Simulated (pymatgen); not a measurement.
# Which substance is it?

The powder pattern below belongs to one of these crystals of the zinc blende type: ZnS (a = 5.41 Å), InSb (a = 6.48 Å), ZnSe (a = 5.67 Å) or InAs (a = 6.06 Å). It was simulated for Cu Kα radiation (1.5418 Å). Which one?

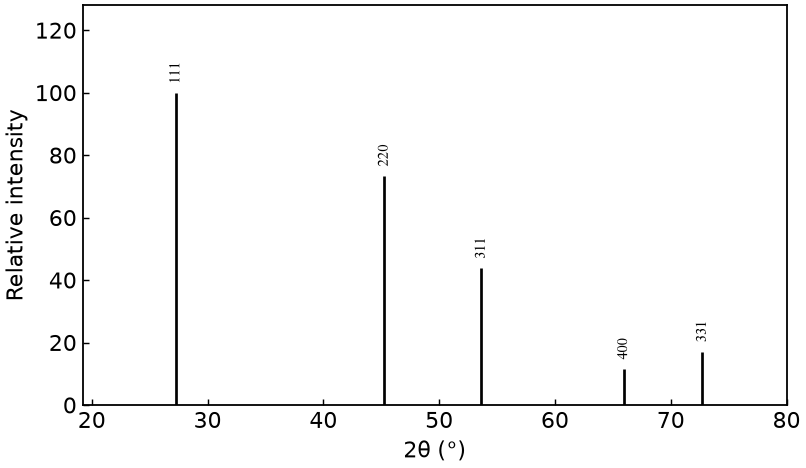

**Answer.** (311) stands at 2θ = 53.63°, so d = 1.5418 / (2 sin 26.815°) = 1.709 Å and a = d√11 = 5.67 Å. That is ZnSe.

Cost of the run (pymatgen, X-ray powder pattern, ZnSe): 2.8 s of wall time on 1 thread of Arm Neoverse N1, shared host.
